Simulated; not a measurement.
# One crystal, many levels of theory: SnO2 (Cassiterite)

Wanted: a ladder of band gaps for SnO2 (Cassiterite), from density functionals to G0W0.

Calculated with an electronic-structure code; density functionals, hybrids and G0W0, plane waves, PAW.

**What was measured.**

- Gap 3.6 eV: experimental gap quoted from earlier work; bulk crystal (quoted in “Study on the Photocatalytic Properties of Flower-Shaped SnO2”, 2022, pmc:9565917).

### Step 1. The starting structure

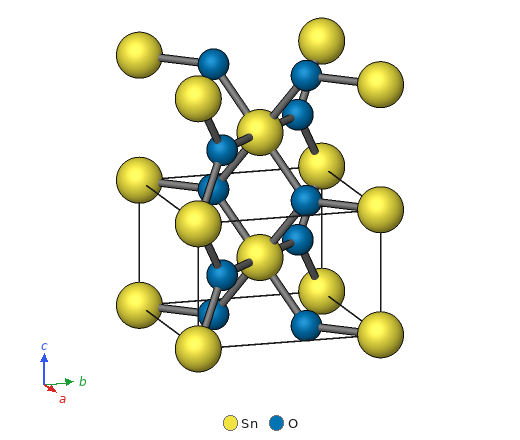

Start, viewed slightly off an axis; tin yellow, oxygen blue. 1×1×2 cells are drawn. Some periodic images of atoms are drawn too.

The cell and positions come from the Crystallography Open Database and are kept as given unless a step says otherwise. The default PAW set here is soft_2. Its files were made with PBE.

### Step 2. LDA on the 6×6×8 mesh

This step: DFT, LDA, plane waves, PAW.

input.yaml reads:

```yaml
crystal:
  lattice:
    - [4.738, 0.0, 0.0]
    - [0.0, 4.738, 0.0]
    - [0.0, 0.0, 3.1865]
  atoms:
    - { symbol: Sn, position: [0.0, 0.0, 0.0] }
    - { symbol: Sn, position: [0.5, 0.5, 0.5] }
    - { symbol: O, position: [0.3071, 0.3071, 0.0] }
    - { symbol: O, position: [0.1929, 0.8071, 0.5] }
    - { symbol: O, position: [0.6929, 0.6929, 0.0] }
    - { symbol: O, position: [0.8071, 0.1929, 0.5] }
kpoints:
  mp_grid: { grid: [6, 6, 8] }
  band_path:
    path:
      - [0.0, 0.0, 0.0]
      - [0.0, 0.5, 0.0]
      - [0.5, 0.5, 0.0]
      - [0.0, 0.0, 0.5]
      - [0.0, 0.5, 0.5]
      - [0.5, 0.5, 0.5]
    npoints: 1
hamiltonian:
  xc: lda
scf:
  occupations: { method: fixed }
  n_extra_bands: 6
output:
  forces: true
  stress: true
  eigenvalues: true
```

Started as:

```console
$ dft run input.yaml --threads 3 --pin off --max-ram 64512MiB --backend cuda --events-out ev --progress --plain --runs-dir out --devices 1 --max-vram 24GiB  # rebuilt from the run's record
```

Numbers of over 12 decimals in the logs are rounded to 6 here.

The log of the run:

```text
scf.n_extra_bands = 6 over 26 filled bands (N_el = 52.0): the run solves 32 bands
GPUs: using 1 of 1 available (devices: 1).
Engine: dft, x86_64-unknown-linux-gnu
Pseudopotentials: kind: paw
Pseudopotential: Sn, paw, valence charge 14, recommended cutoff 420 eV (normal), Sn.paw
Pseudopotential: O, paw, valence charge 6, recommended cutoff 420 eV (normal), O.paw
Functional definition: SPW92
  exchange = slater_x
  correlation = pw_c
device memory: the entry about to start is reckoned to put 2.2 GiB on a device that reports 76.9 GiB free (of which the cap on the GPU budget leaves the run 24.0 GiB)
GPU FFT provider: cuFFT
GPU libraries: cuBLAS 13.8.1, cuFFT 12.4.0, cuSOLVER 12.3.2
Crystal: 6 atoms, lattice volume = 71.533 Å³
Basis set: ecut = 420 eV, 1411 PW (Γ)
Bands: 32, of which v1, the nominal top of the filled ones, is band 26 counted from 1 (25 counted from 0)
Symmetry: 16 space group operations
Space group: P42/mnm (ITA 136), of the structure as read, at distance tolerance 4.2e-5 Å
k-points: 50 of 288
Non-local potential: Sn, projectors of the file, l = 0: 2, l = 1: 2, l = 2: 2, l = 3: 2
Non-local potential: O, projectors of the file, l = 0: 2, l = 1: 2, l = 2: 1
PAW form: soft (Blöchl's): semilocal exchange-correlation on the pseudo side does not see the compensation charge
PAW frozen core: Sn, regenerated for the run's functional, and the local potential with it (the file was generated under x = pbe(κ = 0.804, μ = 0.219515), c = pbe(β = 0.066725))
PAW frozen core: O, regenerated for the run's functional, and the local potential with it (the file was generated under x = pbe(κ = 0.804, μ = 0.219515), c = pbe(β = 0.066725))
PAW one-centre angular grid: Sn, 590 points (default); XC on 64 Gauss nodes
PAW one-centre angular grid: O, 110 points (default); XC on 64 Gauss nodes
Initial density: superposition of atomic densities (neutral atoms: chi_scale 0, normalization atom), corrected by the library's trained network
Initial wavefunctions: pseudopotential atomic-orbital guess
GPU buffer pool allocated for 24576 grid points (all kernels)
GPU transforms: local potential and band sums: pruned to the plane-wave sphere, on 32×32×24
Functional: x = slater, c = lda
SCF iter   1: F=—  HF=-13980.422870 eV  |F-HF|=—  |Δ(HF+E_count)|=         —  Δρ=1.89e-2  dr2=2.12e-1  ethr=1.77e-3  ⟨swp⟩=4.0  Hψ=6160  notcnv=0  defer=198
preconditioner: auto → Resta (q_TF=auto, 2.587 Å⁻¹)  ε∞=3.7  [insulator: Δε(μ)=0.964 eV  Ē_g=19.405 eV  n_scr=18 (ndim 8)  ℏωp=31.7 eV  f_vac=0.027  ε∞_Penn≈3.7]
SCF iter   2: F=—  HF=-13980.361667 eV  |F-HF|=—  |Δ(HF+E_count)|=   6.12e-2  Δρ=4.90e-3  dr2=6.81e-3  ethr=4.09e-4  ⟨swp⟩=2.2  Hψ=2559  notcnv=0  defer=200
SCF iter   3: F=—  HF=-13980.359518 eV  |F-HF|=—  |Δ(HF+E_count)|=   2.15e-3  Δρ=2.14e-3  dr2=1.69e-3  ethr=1.31e-5  ⟨swp⟩=2.0  Hψ=2871  notcnv=0  defer=200
SCF iter   4: F=—  HF=-13980.359015 eV  |F-HF|=—  |Δ(HF+E_count)|=   5.02e-4  Δρ=3.68e-4  dr2=7.41e-5  ethr=3.25e-6  ⟨swp⟩=3.0  Hψ=2612  notcnv=0  defer=180
SCF iter   5: F=—  HF=-13980.359095 eV  |F-HF|=—  |Δ(HF+E_count)|=   7.95e-5  Δρ=7.73e-5  dr2=3.20e-6  ethr=1.43e-7  ⟨swp⟩=2.3  Hψ=2073  notcnv=0  defer=100
SCF iter   6: F=-13980.359096 eV  HF=-13980.359096 eV  |F-HF|=3.71e-8  |Δ(HF+E_count)|=   6.83e-7  Δρ=1.23e-5  dr2=7.94e-8  ethr=1.92e-10  ⟨swp⟩=10.0  Hψ=9756  notcnv=0
SCF 1 converged in 6 iterations: F = -13980.359096 eV  dr2 = 7.94e-8
[...]
device memory: the entry about to start is reckoned to put 1.1 GiB on a device that reports 74.3 GiB free (of which the cap on the GPU budget leaves the run 24.0 GiB)
NSCF: frozen V_eff on 6 k-points
SCF converged after 6 iterations
Free energy (F): -13980.359096 eV
Harris-Foulkes:  -13980.359096 eV  (|F-HF|=3.71e-8)
Internal energy: -13980.359096 eV  (E = F + TS)
E sigma→0 (E₀):  -13980.359096 eV
Fermi energy:    9.159639 eV
--- Per-component energies (eV) ---
  E_band       = -131.420323
  E_kinetic    = 1081.113205
  E_local      = -2867.974327  (includes V_loc(G=0)·N_el)
  E_nonlocal   = 150.980520
  E_hartree    = 1481.715815
  E_xc         = -1041.957567
  E_vxc        = -564.370480  (∫ρ·V_xc dr)
  E_paw        = -8602.632631  (= ΣΔE_a)
  E_vpaw       = -894.627611  (= ΣTr[D̂ρ^β])
  E_aug_tail   = 0.010187  (compensation charges beyond the density's cutoff)
  E_ewald      = -4182.851779
  E_core_change = 1.237482  (= ΣΔE_core)
  E_smearing   = -0.000000  (= −TS)
  E_closure    = 0.000000  (closes the sum)
  Σ components = -13980.359096   (vs F -13980.359096, Δ=0.00e0)
--- Forces (eV/Å), atoms counted from 1 ---
  atom   1  Sn    -0.00000000    -0.00000000    -0.00000000
  atom   2  Sn    -0.00000000    -0.00000000     0.00000000
  atom   3  O     -0.10956015    -0.10956015     0.00000000
  atom   4  O      0.10956015    -0.10956015    -0.00000000
  atom   5  O      0.10956015     0.10956015    -0.00000000
  atom   6  O     -0.10956015     0.10956015     0.00000000
  max |Σ_I F_I| component: 2.78e-17 eV/Å
--- Stress (GPa, compression-positive) ---
       -1.086405       0.000000       0.000000
        0.000000      -1.086405       0.000000
        0.000000       0.000000      -0.039738
  P = ⅓ Tr σ = -0.7375 GPa (-7.375 kbar)
--- Band table (eV; the first three rows and the last of 50) ---
  k-point 0: bands = [... 22 lower, 7.9021, 8.3620, 8.3620, 9.1596, 10.2937, 15.0669, 15.2711, 15.2711, ... 2 higher]
  k-point 1: bands = [... 22 lower, 7.3082, 8.3994, 8.3994, 9.0251, 11.2630, 15.3910, 15.9273, 15.9273, ... 2 higher]
  k-point 2: bands = [... 22 lower, 6.5946, 8.2998, 8.2998, 8.6445, 12.8647, 15.8703, 17.3571, 17.3571, ... 2 higher]
  k-point 49: bands = [... 22 lower, 8.1643, 8.1643, 8.3141, 8.3141, 13.8709, 13.8709, 17.7628, 17.7628, ... 2 higher]
```

The job ended after 3.1 s (1 × NVIDIA H100 80GB HBM3 (shared by 3 runs) with 3 threads of AMD EPYC 7R13 (Zen 3), shared host; peak memory 1 GiB; 2.9 s of CPU time).

Numbers from this step:

| Property | Result |
| --- | --- |
| pressure | -0.7375 GPa |
| gap | 1.134 eV |
| valence top at | Γ |
| conduction bottom at | Γ |
| least direct gap | 1.134 eV |

Over mesh and listed points the gap is 1.134 eV, direct, at k = Γ.

### Step 3. PBE on the 6×6×8 mesh

Levels along a band path and on the mesh show where this functional puts the band edges.

This step: DFT, PBE, plane waves, PAW.

input.yaml, as its differences from that of step 2:

```diff
@@ -16,13 +16,10 @@
     path:
-      - [0.0, 0.0, 0.0]
-      - [0.0, 0.5, 0.0]
-      - [0.5, 0.5, 0.0]
-      - [0.0, 0.0, 0.5]
-      - [0.0, 0.5, 0.5]
-      - [0.5, 0.5, 0.5]
-    npoints: 1
+      - [[0.0, 0.0, 0.0], [0.0, 0.5, 0.0], [0.5, 0.5, 0.0], [0.0, 0.0, 0.0], [0.0, 0.0, 0.5], [0.0, 0.5, 0.5], [0.5, 0.5, 0.5], [0.0, 0.0, 0.5]]
+      - [[0.0, 0.5, 0.0], [0.0, 0.5, 0.5]]
+      - [[0.5, 0.5, 0.0], [0.5, 0.5, 0.5]]
+    npoints: 10
 hamiltonian:
-  xc: lda
+  xc: pbe
 scf:
-  occupations: { method: fixed }
+  occupations: { method: fermi_dirac, width: 0.02 }
   n_extra_bands: 6
@@ -32 +29,5 @@
   eigenvalues: true
+  write_density: true
+  write_potential: true
+  elf: true
+  volumetric_format: npy
```

The log of the run:

```text
[...]
GPUs: using 1 of 1 available (devices: 1).
[...]
GPU FFT provider: cuFFT
GPU libraries: cuBLAS 13.8.1, cuFFT 12.4.0, cuSOLVER 12.3.2
Crystal: 6 atoms, lattice volume = 71.533 Å³
Basis set: ecut = 420 eV, 1411 PW (Γ), exchange–correlation on 64×64×48 points (8 copies of the dense FFT grid, shifted against one another)
Bands: 32, of which v1, the nominal top of the filled ones, is band 26 counted from 1 (25 counted from 0)
Symmetry: 16 space group operations
[...]
k-points: 50 of 288
[...]
GPU buffer pool allocated for 24576 grid points (all kernels)
[...]
SCF iter   1: F=—  HF=-14317.837964 eV  |F-HF|=—  |Δ(HF+E_count)|=         —  Δρ=1.08e-3  dr2=2.60e-4  ethr=1.77e-3  ⟨swp⟩=6.8  Hψ=7258  notcnv=0
[...]
atom   1  Sn    -0.00000000    -0.00000000    -0.00000000
  atom   2  Sn     0.00000000    -0.00000000     0.00000000
  atom   3  O     -0.19464805    -0.19464805     0.00000000
  atom   4  O      0.19464805    -0.19464805    -0.00000000
  atom   5  O      0.19464805     0.19464805    -0.00000000
  atom   6  O     -0.19464805     0.19464805     0.00000000
  max |Σ_I F_I| component: 2.78e-17 eV/Å
--- Stress (GPa, compression-positive) ---
       10.098216       0.000000       0.000000
        0.000000      10.098216       0.000000
        0.000000       0.000000      13.046926
  P = ⅓ Tr σ = 11.0811 GPa (110.811 kbar)
--- Band table (eV; the first three rows and the last of 50) ---
  k-point 0: bands = [... 22 lower, 8.3043, 8.7527, 8.7527, 9.5266, 10.8087, 15.6950, 15.8965, 15.8965, ... 2 higher]
  k-point 1: bands = [... 22 lower, 7.7253, 8.7887, 8.7887, 9.3960, 11.7694, 16.0127, 16.5476, 16.5476, ... 2 higher]
  k-point 2: bands = [... 22 lower, 7.0099, 8.6885, 8.6885, 9.0265, 13.3846, 16.4831, 17.9792, 17.9792, ... 2 higher]
  k-point 49: bands = [... 22 lower, 8.5576, 8.5576, 8.6922, 8.6922, 14.4668, 14.4668, 18.4241, 18.4241, ... 2 higher]
[key lines of the parts left out:]
SCF converged after 6 iterations
Free energy (F): -14317.839524 eV
Fermi energy:    10.167741 eV
```

The job ended after 5.7 s (1 × NVIDIA H100 80GB HBM3 (shared by 3 runs) with 3 threads; peak memory 1 GiB; 3.6 s of CPU time).

This step gave:

| Property | Result |
| --- | --- |
| pressure | 11.08 GPa |
| filled bands | 26 |
| gap | 1.282 eV |
| valence top at | Γ |
| conduction bottom at | Γ |
| least direct gap | 1.282 eV |

Over mesh and path the gap is 1.282 eV, direct, at k = Γ. The pressure in this cell is 11 GPa; the cell is kept. PBE against LDA: 1.282 − 1.134 = +0.148 eV, with the same mesh, files and cutoff, and both edges at the same k points.

### Step 4. PBE+SOC on the 6×6×8 mesh

This run has two-component orbitals with spin-orbit coupling.

This step: DFT, PBE with spin-orbit coupling, plane waves, PAW.

input.yaml, the sections that differ from step 3:

```yaml
kpoints:
  mp_grid: { grid: [6, 6, 8] }
  band_path:
    path:
      - [0.0, 0.0, 0.0]
      - [0.0, 0.5, 0.0]
      - [0.5, 0.5, 0.0]
      - [0.0, 0.0, 0.5]
      - [0.0, 0.5, 0.5]
      - [0.5, 0.5, 0.5]
    npoints: 1
scf:
  occupations: { method: fermi_dirac, width: 0.02 }
  n_extra_bands: 12
magnetization:
  noncollinear: true
  spin_orbit: true
output:
  forces: true
  stress: true
  eigenvalues: true
# crystal, hamiltonian: as in step 3
```

The log of the run:

```text
[...]
GPUs: using 1 of 1 available (devices: 1).
[...]
non-collinear run that drives no moment, with spin-orbit: no starting moment large enough to seed its density (crystal.atoms[].spin), no starting occupations that ask for one, no magnetisation constraint and no magnetic field, so the semilocal B_xc is pinned to zero
[...]
k-point 1: bands = [... 48 lower, 8.7951, 8.7951, 9.3930, 9.3930, 11.7706, 11.7706, 16.0156, 16.0156, ... 8 higher]
  k-point 2: bands = [... 48 lower, 8.6897, 8.6897, 9.0236, 9.0236, 13.3849, 13.3849, 16.4848, 16.4848, ... 8 higher]
  k-point 49: bands = [... 48 lower, 8.6897, 8.6897, 8.6897, 8.6897, 14.4640, 14.4640, 14.4640, 14.4640, ... 8 higher]
[key lines of the parts left out:]
SCF converged after 8 iterations
Magnetization: |M| = 0.0000 μB,  M = (+0.0000, +0.0000, +0.0000) μB
Free energy (F): -14322.101149 eV
Fermi energy:    10.167644 eV
P = ⅓ Tr σ = 11.0354 GPa (110.354 kbar)
```

It took 3.6 s on 1 × NVIDIA H100 80GB HBM3 (shared by 3 runs) with 3 threads; peak memory 1 GiB; 6.7 s of CPU time.

This step gave:

| Property | Result |
| --- | --- |
| pressure | 11.04 GPa |
| gap | 1.288 eV |
| valence top at | Γ |
| conduction bottom at | Γ |
| least direct gap | 1.288 eV |

Over mesh and listed points the gap is 1.288 eV, direct, at k = Γ. The pressure in this cell is 11 GPa; the cell is kept. PBE+SOC against PBE: 1.288 − 1.282 = +0.006 eV, with the same mesh, set of files (read in its fully relativistic form for the spin-orbit run) and cutoff, and both edges at the same k points. The spin-orbit run sees mesh and listed points alone, so its gap is an upper bound: the coupling can move an edge off these points, and the change over the zone, its sign included where it is small, is not known.

### Step 5. r2SCAN on the 6×6×8 mesh

r2SCAN is a meta-GGA: it depends on the kinetic-energy density as well as on the density and its gradient.

This step: DFT, r2SCAN, plane waves, PAW.

input.yaml, as its differences from that of step 4:

```diff
@@ -24,9 +24,6 @@
 hamiltonian:
-  xc: pbe
+  xc: r2scan
 scf:
-  occupations: { method: fermi_dirac, width: 0.02 }
-  n_extra_bands: 12
-magnetization:
-  noncollinear: true
-  spin_orbit: true
+  occupations: { method: fixed }
+  n_extra_bands: 6
 output:
```

The log of the run:

```text
[...]
GPUs: using 1 of 1 available (devices: 1).
[...]
GPU FFT provider: cuFFT
GPU libraries: cuBLAS 13.8.1, cuFFT 12.4.0, cuSOLVER 12.3.2
Crystal: 6 atoms, lattice volume = 71.533 Å³
Basis set: ecut = 500 eV, 1835 PW (Γ), exchange–correlation on 144×144×96 points (64 copies of the dense FFT grid, shifted against one another)
[...]
k-point 0: bands = [... 22 lower, 7.8931, 8.3065, 8.3065, 9.0799, 11.0383, 15.9922, 16.2281, 16.2281, ... 2 higher]
  k-point 1: bands = [... 22 lower, 7.3113, 8.3458, 8.3458, 8.9458, 11.9677, 16.3346, 16.8940, 16.8940, ... 2 higher]
  k-point 2: bands = [... 22 lower, 6.6203, 8.2401, 8.2401, 8.5675, 13.6257, 16.8612, 18.3794, 18.3794, ... 2 higher]
  k-point 49: bands = [... 22 lower, 8.1044, 8.1044, 8.2167, 8.2167, 14.8169, 14.8169, 18.7686, 18.7686, ... 2 higher]
[key lines of the parts left out:]
SCF converged after 7 iterations
Free energy (F): -14352.414064 eV
Fermi energy:    9.079853 eV
P = ⅓ Tr σ = 3.3362 GPa (33.362 kbar)
```

It took 2.7 s on 1 × NVIDIA H100 80GB HBM3 (shared by 3 runs) with 3 threads; peak memory 1.1 GiB; 3.8 s of CPU time.

Numbers from this step:

```yaml
pressure: 3.336 GPa
gap: 1.958 eV
valence_top_at: Γ
conduction_bottom_at: Γ
least_direct_gap: 1.958 eV
```

Over mesh and listed points the gap is 1.958 eV, direct, at k = Γ. r2SCAN against PBE: 1.958 − 1.282 = +0.676 eV. The runs also differ in plane-wave cutoff (420 eV and 500 eV), so how much of this comes from the functional alone is not known.

### Step 6. HSE06 on the 4×4×4 mesh

HSE06 mixes in a quarter of exact exchange at short range.

This step: DFT, HSE06, plane waves, PAW.

input.yaml, as its differences from that of step 5:

```diff
@@ -13,3 +13,3 @@
 kpoints:
-  mp_grid: { grid: [6, 6, 8] }
+  mp_grid: { grid: [4, 4, 4] }
   band_path:
@@ -24,3 +24,3 @@
 hamiltonian:
-  xc: r2scan
+  xc: hse06
 scf:
```

The log of the run:

```text
[...]
--- Band table (eV; the first three rows and the last of 18) ---
  k-point 0: bands = [... 22 lower, 7.1611, 7.4716, 7.4716, 8.1850, 11.2259, 16.3815, 16.4275, 16.4275, ... 2 higher]
  k-point 1: bands = [... 22 lower, 5.8306, 7.3864, 7.3864, 7.6494, 13.9074, 17.3447, 18.6709, 18.6709, ... 2 higher]
  k-point 2: bands = [... 22 lower, 6.4198, 6.4198, 6.8331, 6.8331, 16.5790, 16.5790, 20.0301, 20.0301, ... 2 higher]
  k-point 17: bands = [... 22 lower, 7.2176, 7.2176, 7.2774, 7.2774, 15.0968, 15.0968, 19.0268, 19.0268, ... 2 higher]
[key lines of the parts left out:]
Free energy (F): -14325.528764 eV
Fermi energy:    8.185018 eV
P = ⅓ Tr σ = 1.8784 GPa (18.784 kbar)
```

Elapsed: 20 s, on 1 × NVIDIA H100 80GB HBM3 (shared by 3 runs) with 3 threads; peak memory 2.1 GiB.

Numbers from this step:

```yaml
gap: 3.041 eV
valence_top_at: Γ
conduction_bottom_at: Γ
least_direct_gap: 3.041 eV
exact_exchange_fraction: 0.25
```

Over mesh and listed points the gap is 3.041 eV, direct, at k = Γ. HSE06 against PBE: 3.041 − 1.282 = +1.759 eV. The runs also differ in mesh (6×6×8 and 4×4×4), so how much of this comes from the functional alone is not known. The program's warnings for this run: stress exchange threshold loose; stress scf threshold loose.

### Step 7. PBE0 on the 4×4×4 mesh

PBE0 mixes in a quarter of exact exchange at all distances.

This step: DFT, PBE0, plane waves, PAW.

input.yaml, as its differences from that of step 6:

```diff
@@ -24,3 +24,3 @@
 hamiltonian:
-  xc: hse06
+  xc: pbe0
 scf:
```

The log of the run:

```text
[...]
GPUs: using 1 of 1 available (devices: 1).
[...]
GPU FFT provider: cuFFT
GPU libraries: cuBLAS 13.8.1, cuFFT 12.4.0, cuSOLVER 12.3.2
Crystal: 6 atoms, lattice volume = 71.533 Å³
Basis set: ecut = 420 eV, 1411 PW (Γ), exchange–correlation on 64×64×48 points (8 copies of the dense FFT grid, shifted against one another)
[...]
--- Band table (eV; the first three rows and the last of 18) ---
  k-point 0: bands = [... 22 lower, 6.7653, 7.0795, 7.0795, 7.7844, 11.5480, 16.7534, 16.7820, 16.7820, ... 2 higher]
  k-point 1: bands = [... 22 lower, 5.4275, 6.9866, 6.9866, 7.2421, 14.2704, 17.7310, 19.0408, 19.0408, ... 2 higher]
  k-point 2: bands = [... 22 lower, 6.0013, 6.0013, 6.4241, 6.4241, 16.9672, 16.9672, 20.3985, 20.3985, ... 2 higher]
  k-point 17: bands = [... 22 lower, 6.8129, 6.8129, 6.8709, 6.8709, 15.4663, 15.4663, 19.3830, 19.3830, ... 2 higher]
[key lines of the parts left out:]
Free energy (F): -14324.409510 eV
Fermi energy:    7.784399 eV
P = ⅓ Tr σ = 1.7755 GPa (17.755 kbar)
```

Run time: 18 s. Hardware: 1 × NVIDIA H100 80GB HBM3 (shared by 3 runs) with 3 threads; peak memory 2 GiB; 30 s of CPU time.

Numbers from this step:

```yaml
gap: 3.764 eV
valence_top_at: Γ
conduction_bottom_at: Γ
least_direct_gap: 3.764 eV
exact_exchange_fraction: 0.25
```

Over mesh and listed points the gap is 3.764 eV, direct, at k = Γ. PBE0 against HSE06: 3.764 − 3.041 = +0.723 eV, with the same mesh, files and cutoff, and both edges at the same k points. The program's warnings for this run: stress exchange threshold loose; stress scf threshold loose.

(Part 1 of 2 ends here.)

[Paths, hosts, dates, memory and timing lines, banners, echoed tables and standing remarks are left out of the program output.]

[Logs are printed without paths, hosts, clocks, repeated set-up lines and the standing remarks that a program may print on its own settings, such as how far it seeks lower states.]

[Runs of the session that timed out or met a known fault of the program may be left out.]

[Cells called generated may have been cut or substituted from an entry of the Crystallography Open Database or the Materials Project.]

[Hosts, paths, dates, database ids (printed as entryN), source tags and the programs' standing remarks are cut or masked in the printed files.]

[Where an RPA ε∞ is given, it is that of the G0W0 mesh and is not shown converged in it. Names of k-points follow the symmetry that the program found, which can be lower than the space group named. Band edges on a path are those of the sampled points; other points can move an edge, and change direct to indirect where valleys lie close.]

[Hybrid gaps are those of their k-mesh and are not shown converged in it.]
